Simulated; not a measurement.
Consider NbN (P6_3/mmc), space group P6_3/mmc.

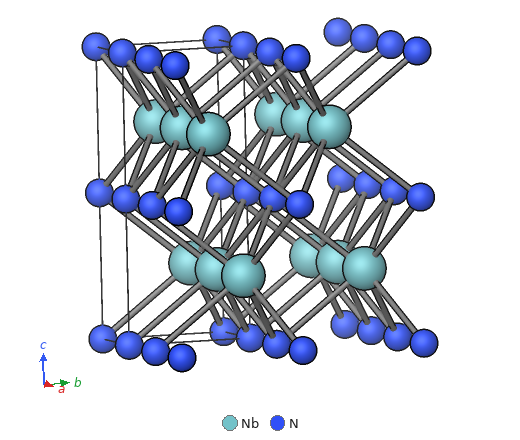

The structure (niobium teal, nitrogen blue). Bonds to atoms that aren't drawn are left out. 3×2×1 cells are drawn. Some periodic images of atoms are drawn too.

```yaml
crystal:
  lattice:
    - [2.95862, 0.00000, 0.00000]
    - [-1.47931, 2.56224, 0.00000]
    - [0.00000, 0.00000, 5.50694]
  atoms:
    - { symbol: Nb, position: [0.33333, 0.66667, 0.25000] }
    - { symbol: Nb, position: [0.66667, 0.33333, 0.75000] }
    - { symbol: N, position: [0.00000, 0.00000, 0.00000] }
    - { symbol: N, position: [0.00000, 0.00000, 0.50000] }
```

Computed with an electronic-structure code: DFT PBEsol, scalar-relativistic, plane waves, PAW. Run with cutoff 420 eV, 21×21×10 k-mesh, 3×3×2 q-mesh, Methfessel-Paxton occupations, smearing width 0.2 eV. With no gap, or one that is small against the smearing, the frequencies hang on the k mesh and the smearing, most of all near Kohn anomalies.

Interpolated from a 3×3×2 q mesh, rough between the solved points.

Predict the phonon branches.

With 4 atoms in the cell there are 12 branches, three of them acoustic and zero at Γ. The masses differ by a factor of 6.6 (Nb against N): the 6 top branches, three for each N, split off, and on this path no mode lies between 341 and 458 cm⁻¹. On this path the spectrum ends at 662 cm⁻¹ (between Γ and A). No branch goes imaginary on this path.

Phonon branches along the path, in cm⁻¹:

```csv
point,branch 1,branch 2,branch 3,branch 4,branch 9,branch 10,branch 11,branch 12
Γ,0,0,0,176,494,494,632,662
M,214,221,241,253,534,578,584,621
K,235,235,268,271,545,556,556,614
Γ,0,0,0,176,494,494,632,662
A,133,133,133,133,473,473,656,656
L,230,230,235,235,564,564,592,592
H,237,237,275,275,557,557,571,571
A,133,133,133,133,473,473,656,656
jump to L,230,230,235,235,564,564,592,592
M,214,221,241,253,534,578,584,621
jump to H,237,237,275,275,557,557,571,571
K,235,235,268,271,545,556,556,614
```

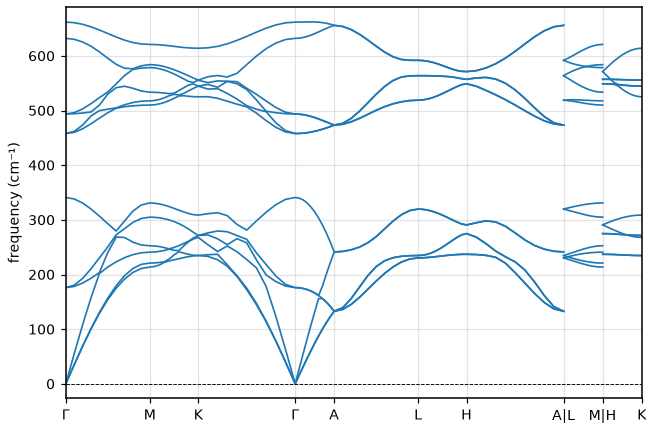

Phonon branches along the path.

Run time: 6.7 min on 8 threads of Arm Neoverse V2, shared host (DFPT phonons, PBEsol, NbN, 4 atoms, k-mesh 21×21×10, cutoff 420 eV, q-mesh 3×3×2).

[Logs are printed without paths, hosts, clocks, repeated set-up lines and the standing remarks that a program may print on its own settings, such as how far it seeks lower states.]

[Hosts, paths, dates, database ids (printed as entryN), source tags and the programs' standing remarks are cut or masked in the printed files.]
